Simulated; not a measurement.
# Na_Li (−1) in a 72-atom cell of Li3As (P6_3/mmc), part 2 of 2

Wanted: the geometry of Na_Li at charge −1 in Li3As (P6_3/mmc), and the states that it brings. We take a cell of 72 host atoms with 1 Li taken out and 1 Na put in.

Plane-wave PAW DFT, LDA; relaxation and single points of a defect supercell at fixed charge in a uniform background.

So far: The structure; Relaxation, LDA.

## Step 2: Relaxation, LDA (continued)

Level of this step: plane-wave PAW DFT, LDA; relaxation of all atoms of a defect supercell at fixed charge in a uniform background.

The steps of the relaxation:

```csv
step,energy less that of the first step (eV),largest force component (eV/Å)
1,0.0000,1.0253
2,-0.9170,0.2417
3,-1.1049,0.0754
4,-1.1081,0.0703
5,-1.0409,0.1870
6,-1.1126,0.0347
7,-1.1141,0.0258
```

Relaxation step 5 was tried and not accepted.

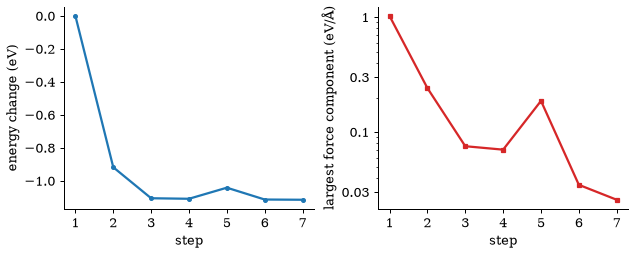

Energy and largest force along the relaxation.

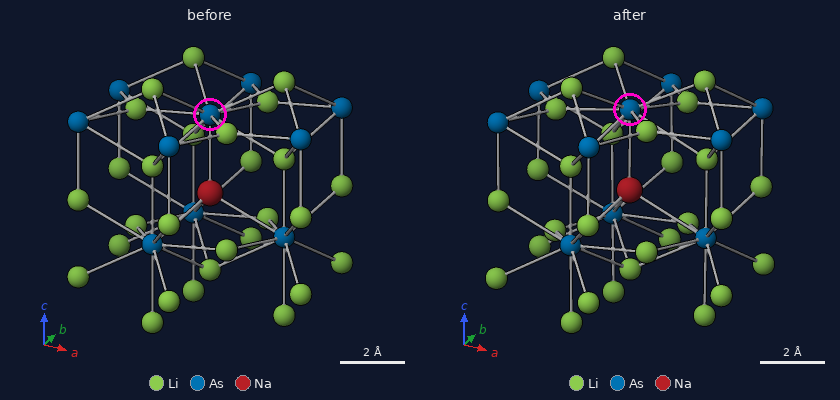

Before and after: the atoms that start within 5 Å of the centre. As40, which moves most, is ringed if it is among them.

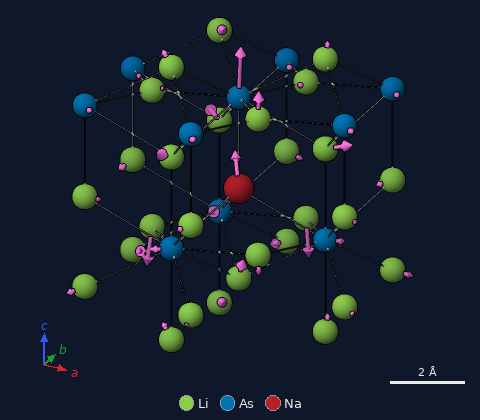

Displacements in the relaxation from the typed sites near the centre, exaggerated, the mean shift taken out; the longest in the cell stands for 0.20 Å.

The atoms that moved most (Å, from the sites as typed, ahead of the random displacement, the mean shift of all atoms taken out):

```csv
atom,dx,dy,dz,length
As40,0.039,-0.026,0.192,0.197
Li35,-0.152,0.089,0.000,0.176
Li42,-0.002,0.005,0.138,0.138
Li65,-0.008,0.020,-0.136,0.138
Li33,-0.022,-0.003,-0.135,0.137
Na37,-0.048,0.028,0.102,0.116
Li59,0.092,0.025,0.025,0.099
As39,-0.081,0.041,-0.024,0.094
```

The largest force component ends at 0.0258 eV/Å, within the tolerance of 0.03 eV/Å. The energy fell by 1.11 eV, counted from the randomly displaced start.

Neighbours of Na37 at the end:

```csv
atom,distance (Å)
Li36,2.548
As40,2.639
Li35,2.841
Li27,2.841
As39,2.849
Li59,2.852
As63,2.868
Li65,2.868
As31,2.868
Li33,2.869
Li57,2.882
```

## Step 3: Single point

The relaxed structure is kept and the sampling changed to a 2×2×2 shifted mesh. This run also reports how far each state near the gap is spread, and the spin density at the nuclei.

The sampling is now a 2×2×2 shifted mesh.

Contents of qm1_M1.point/input.yaml:

```yaml
crystal:
  checkpoint: "../qm1_M1.relax.run"
  host: checkpoint
total_charge: -1
basis:
  ecutwfc: 420
  xc_grid: 2
hamiltonian:
  xc: lda
kpoints:
  mp_grid: { grid: [2, 2, 2], shift: [0.5, 0.5, 0.5] }
magnetization:
  spin_polarized: true
  initial_magnetization: 1
  spin_locking: { lock_magnetization: hard }
scf:
  occupations: { method: fermi_dirac, width: 0.01 }
  max_iter: 60
output:
  forces: true
  eigenvalues: true
  charged_corrections:
    epsilon: [7.4, 7.4, 7.57]
    static_epsilon: [11.5, 11.5, 11.92]
    defect_position: [0.555556, 0.444444, 0.414785]
  eigenstates: { localisation: true }
  populations: true
  efg: {}
  band_densities: [{ bands: [v1, v1] }, { bands: [c1, c1] }]
  write_density: true
  write_potential: true
  volumetric_format: npy
checkpoint:
  write: "../qm1_M1.point.run"
  compress: false
  write_wavefunctions: false
  write_every: 100000
```

The run is started by

```bash
$ dft run input.yaml --threads 4 --pin off --max-ram 6594MiB --backend cpu --events-out ev --progress --plain --runs-dir out
```

Numbers of over 12 decimals in the logs are rounded to 6 here.

The log of the run:

```text
[...]
crystal.checkpoint: the structure is that of <dir>, a `relax` run, at its step 7: its result, under lda at a charge of -1 e; 72 atoms read, 0 with a starting moment; no density is read with it (checkpoint.read); crystal.structure_sha256 for this input is
[...]
Crystal: 72 atoms, lattice volume = 1073.616 Å³
Basis set: ecut = 420 eV, 20953 PW (Γ), exchange–correlation on 180×180×108 points (8 copies of the dense FFT grid, shifted against one another)
Bands: 292, of which v1, the nominal top of the filled ones, is band 220 counted from 1 (219 counted from 0)
Symmetry: 1 space group operations
[...]
k-points: 4 of 8 (time reversal used)
[...]
Starting moments: Σ|m| = 1 μB on 72 of 72 sites
[...]
SCF iter  11: F=-98128.234067 eV  HF=-98128.234067 eV  |F-HF|=1.16e-10  |Δ(HF+E_count)|=   1.50e-9  Δρ=1.22e-7 (↑1.21e-7 ↓1.22e-7)  dr2=8.43e-10  dr2_m=1.30e-12  M=1.000 μB ∫|m|=1.010 μB  ethr=2.17e-12  ⟨swp⟩=3.8  Hψ=9628  notcnv=0
SCF 1 converged in 11 iterations: F = -98128.234067 eV  dr2 = 8.43e-10
[...]
SCF converged after 11 iterations
[...]
an eigenvalue changed by more than its tolerance at an iteration that met the thresholds in force, so the SCF went on 2 times: the last check was not made
the last check of whether an eigenvalue changes by more than its tolerance under the output density was not made (no_room)
Magnetization: 1.0000 μB (220.0000 up, 219.0000 down)
Absolute magnetization: 1.0112 μB (∫|ρ↑−ρ↓|, with the PAW one-centre terms)
[...]
Per-site moments (μB) at R_I (Å): [(0.00626859, 1.006354), (0.00605074, 1.007030), (0.00382777, 1.039589), [... 69 left out ...]
Free energy (F): -98128.234067 eV
[...]
Internal energy: -98128.233975 eV  (E = F + TS)
E sigma→0 (E₀):  -98128.234021 eV
Entropy (-TS):   -0.000092 eV (-0.001 meV/atom)
Fermi energy:    6.032519 (↑ 6.044345, ↓ 5.303654) eV
[...]
--- Forces (eV/Å), atoms counted from 1 ---
  atom   1  Li    -0.05419197     0.02162611    -0.00161676
  atom   2  Li     0.04773675    -0.02372135    -0.00124791
  [... 24 atoms left out ...]
  atom  27  Li     0.01721541    -0.01811211     0.00464710
  [... 3 atoms left out ...]
  atom  31  As     0.10510708    -0.05565048    -0.00945022
  [... 1 atom left out ...]
  atom  33  Li    -0.05735470     0.01570211    -0.00161077
  [... 2 atoms left out ...]
  atom  36  Li    -0.01954436    -0.00166472     0.00617791
  atom  37  Na    -0.00080116     0.00389263    -0.01215760
  [... 1 atom left out ...]
  atom  39  As     0.11274463    -0.03413521     0.00486560
  atom  40  As    -0.11752039     0.06995354     0.01275482
  [... 16 atoms left out ...]
  atom  57  Li    -0.05519288     0.02381678     0.00788223
  [... 5 atoms left out ...]
  atom  63  As     0.10347759    -0.04023770     0.00395811
  [... 1 atom left out ...]
  atom  65  Li    -0.05468980     0.01947538    -0.00563359
  [... 7 atoms left out ...]
  max |Σ_I F_I| component: 9.82e-7 eV/Å
--- PAW observables at the nuclei: V_zz in 10²¹ V/m², potentials from the cell's mean, atoms counted from 1 ---
  [... 52 lines on atoms farther from the defect left out ...]
  atom  27  Li V_zz =    +0.070285   η = 0.8459   by run symmetry: allowed
            electrostatic potential = -164.863058 V   contact ρ = 91.417913 e/Å³   contact ρ_s (e/Å³): all electrons -0.002215, valence -0.002338
  [... 6 lines on atoms farther from the defect left out ...]
  atom  31  As V_zz =    +3.353735   η = 0.8805   by run symmetry: allowed
[...]
atom  33  Li V_zz =    +0.246096   η = 0.0666   by run symmetry: allowed
[...]
atom  36  Li V_zz =    -0.047450   η = 0.7749   by run symmetry: allowed
[...]
atom  37  Na V_zz =    -0.803304   η = 0.0769   by run symmetry: allowed
[...]
atom  39  As V_zz =    +3.436628   η = 0.8312   by run symmetry: allowed
[...]
atom  40  As V_zz =    +0.851325   η = 0.2336   by run symmetry: allowed
[...]
atom  57  Li V_zz =    +0.247504   η = 0.0163   by run symmetry: allowed
[...]
atom  63  As V_zz =    +3.357935   η = 0.8809   by run symmetry: allowed
[...]
atom  65  Li V_zz =    +0.246086   η = 0.0589   by run symmetry: allowed
[...]
F Makov-Payne    = n/a  (the rows are of the electrons' constant alone; dft place-levels tells what screens the charge)
[...]
--- Band table (eV; the first three rows and the last of 8) ---
[...]
[... further k-points left out ...]
--- Löwdin populations: 72 sites ---
  site symbol       q [e]    m [muB]
     0     Li      2.3978     0.0058
     1     Li      2.3981     0.0060
  [... 24 atoms left out ...]
    26     Li      2.3974     0.0022
  [... 3 atoms left out ...]
    30     As     16.5772     0.0016
  [... 1 atom left out ...]
    32     Li      2.3993     0.0064
  [... 2 atoms left out ...]
    35     Li      2.3971     0.0017
    36     Na      8.4138     0.0034
  [... 1 atom left out ...]
    38     As     16.5776     0.0014
    39     As     16.5746     0.0012
  [... 16 atoms left out ...]
    56     Li      2.3980     0.0057
  [... 5 atoms left out ...]
    62     As     16.5775     0.0016
  [... 1 atom left out ...]
    64     Li      2.3993     0.0064
  [... 7 atoms left out ...]
  spilling = 0.011997 (of n_electrons = 439.000000)
--- Band densities, each state counted as filled ---
  window                                       electrons  max residual (eV)  cut levels
  bands: [v1, v1]                    1.000000 + 1.000000             3.7e-6           0
  bands: [c1, c1]                    1.000000 + 1.000000             3.6e-6           0
```

The job ended after 7.3 min (4 threads of Arm Neoverse V1, shared host; peak memory 5.8 GiB; 29 min of CPU time).

Under LDA at a 2×2×2 shifted mesh the largest force component on this structure is 0.12 eV/Å, so it isn't at rest in these settings.

From eigenstates.tsv, first k-point; energies on the run's zero. The participation number counts the atoms that a state is spread over, of 72; bands count from 0.

```csv
spin,band,energy (eV),occupation,participation,largest share on,share
down,213,3.769,1.00,32.8,As40,0.10
down,214,3.874,1.00,43.7,As40,0.06
down,215,4.072,1.00,40.0,As7,0.05
down,216,4.081,1.00,38.3,As7,0.05
down,217,4.103,1.00,37.4,As47,0.05
down,218,4.386,1.00,40.3,As15,0.04
down,219,6.167,0.00,68.0,Li42,0.02
down,220,6.368,0.00,67.2,Li2,0.02
down,221,6.423,0.00,62.2,Li10,0.03
down,222,6.435,0.00,64.7,Li66,0.03
down,223,6.792,0.00,56.1,Li49,0.03
up,213,3.756,1.00,33.1,As40,0.10
up,214,3.860,1.00,43.8,As40,0.06
up,215,4.060,1.00,40.2,As7,0.04
up,216,4.070,1.00,38.3,As7,0.05
up,217,4.092,1.00,37.6,As47,0.05
up,218,4.374,1.00,40.4,As15,0.04
up,219,6.111,0.00,68.0,Li42,0.02
up,220,6.312,0.00,67.2,Li2,0.02
up,221,6.368,0.00,62.3,Li10,0.03
up,222,6.380,0.00,64.8,Li66,0.03
up,223,6.737,0.00,55.9,Li49,0.03
```

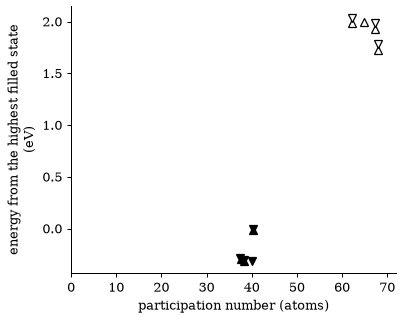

States next to the filling edge at the first k-point: energy against spread. Filled marks are occupied, open marks empty; triangles up and down are the spins.

Valence electrons by atom (Löwdin), nearest atoms first, with the excess over far atoms of the same element, which can also hold differences between inequivalent host sites (the log counts sites from 0):

```csv
atom,distance from the centre (Å),electrons,excess
Na37,0.11,8.414,-
Li36,2.45,2.397,-0.001
As40,2.74,16.575,0.007
Li57,2.79,2.398,0.000
As63,2.79,16.578,0.010
As31,2.80,16.577,0.010
Li65,2.84,2.399,0.001
Li33,2.84,2.399,0.001
```

The atoms' spheres hold 0.27 of the 1 μB, none over 0.01 μB.

Contact couplings A = (2/3) μ0 ge μB gN μN ρs / (2S h), for each element's most abundant magnetic isotope:

```csv
atom,isotope,distance from the centre (Å),contact spin density (e/Å³),A (MHz)
As24,75As,7.77,-0.0641,-7.3
As55,75As,5.06,-0.0617,-7.0
As56,75As,7.79,-0.0614,-7.0
As47,75As,6.61,-0.0602,-6.9
As71,75As,5.08,-0.0596,-6.8
As15,75As,6.60,-0.0592,-6.7
As8,75As,4.96,-0.0591,-6.7
As72,75As,4.96,-0.0589,-6.7
As7,75As,5.10,-0.0589,-6.7
As23,75As,6.61,-0.0586,-6.7
```

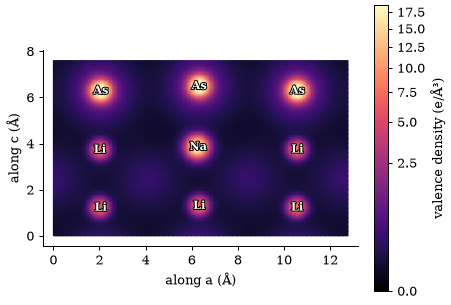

Valence density in the ac plane at fractional y = 0.444, through the centre, with atoms of Li and As and Na within 0.45 Å of it. It is the smooth field of the valence electrons, not physical close to the nuclei. The colour scale is stretched toward low values.

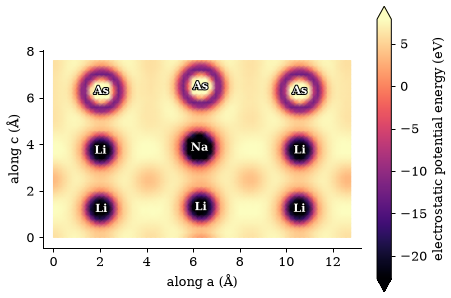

Electrostatic potential energy in the ac plane at fractional y = 0.444, through the centre, with atoms of Li and As and Na within 0.45 Å of it. With pseudopotentials it is smooth inside the atoms' cores, unlike the true potential.

From the caveats of place-levels on the LDA run of this state at a 2×2×2 shifted mesh, each cut to its opening words:

- charge −1 (1 μB): how wide its charge is, is not read beside other atoms or cores, and a band state would take no correction
- charge −1 (1 μB): a band-filling correction moves a carrier to the host's band edge, which changes its energy by -0.906 eV
- charge −1 (1 μB): the host's ions (past the first shell or, of a walk that freed a part, those that it held) aren't shown at rest: they stand up to 0.141 Å off their sites, 0.43 [...]
- charge −1 (1 μB): its sublattices stand up to 0.0283 Å off the host's, which by the two runs' forces adds about +0.02 eV to its energy against the host's, and moves the band [...]
- charge −1 (1 μB): its displacements don't fall off away from the defect: farther atoms stand 0.039 Å off the host's places

## Step 4: Summary of results

```yaml
charge: −1
total_moment: 1.00 μB, locked in the input
energy_gained_in_the_first_finished_relaxation_of_this_state_as_set_up: 1.11 eV, from the randomly displaced start
largest_displacement_from_the_ideal_sites: 0.20 Å
neighbours_of_na37: Li 2.55, As 2.64, Li 2.84, Li 2.84, As 2.85, Li 2.85, As 2.87, Li 2.87, As 2.87, Li 2.87, Li 2.88 Å
move_of_na37_off_its_site: 0.12 Å
states_at_the_filling_edge: highest filled above lowest empty
```

At charge −1 the cell relaxes by 1.11 eV from its start (a figure that depends in part on that start) in its first finished relaxation; after the last one (LDA) atoms stand up to 0.20 Å from the ideal sites. place-levels (LDA) holds charge −1 at 1 μB, and puts (0/−1) at 0.48 eV (with band filling) above the valence top, with a gap of 0.48 eV. The energy fell by 1.114 eV from the randomly displaced start; against the sites as typed, As40 ends farthest off, by 0.20 Å, once the mean shift is taken out. Under LDA at a 2×2×2 shifted mesh, the highest filled level lies above the lowest empty one, over k-points or spin channels, under a smearing of 0.01 eV. Under LDA at a 2×2×2 shifted mesh, the place-levels run that reads this state adds a band-filling term of -0.91 eV, which it does where it finds carriers beyond a band edge of the host. Under LDA the spin or a carrier reads as spread out; as far as it is, those hyperfine couplings shrink as the cell grows and aren't those of a centre alone. What this leaves open: the images are only 7.6 Å apart; LDA makes the gap too small and tends to spread out bound carriers; force components of up to 0.12 eV/Å remain in a run at the final settings.

[Logs are printed without paths, hosts, clocks, repeated set-up lines and the standing remarks that a program may print on its own settings, such as how far it seeks lower states.]

[Hosts, paths, dates, database ids (printed as entryN), source tags and the programs' standing remarks are cut or masked in the printed files.]

[A defect's name tells the site on which it was built; relaxed atoms can leave that site.]

[For some hosts the program warned that the k-mesh of the response run may be too coarse for force constants and the static dielectric constant; such warnings are not shown here.]
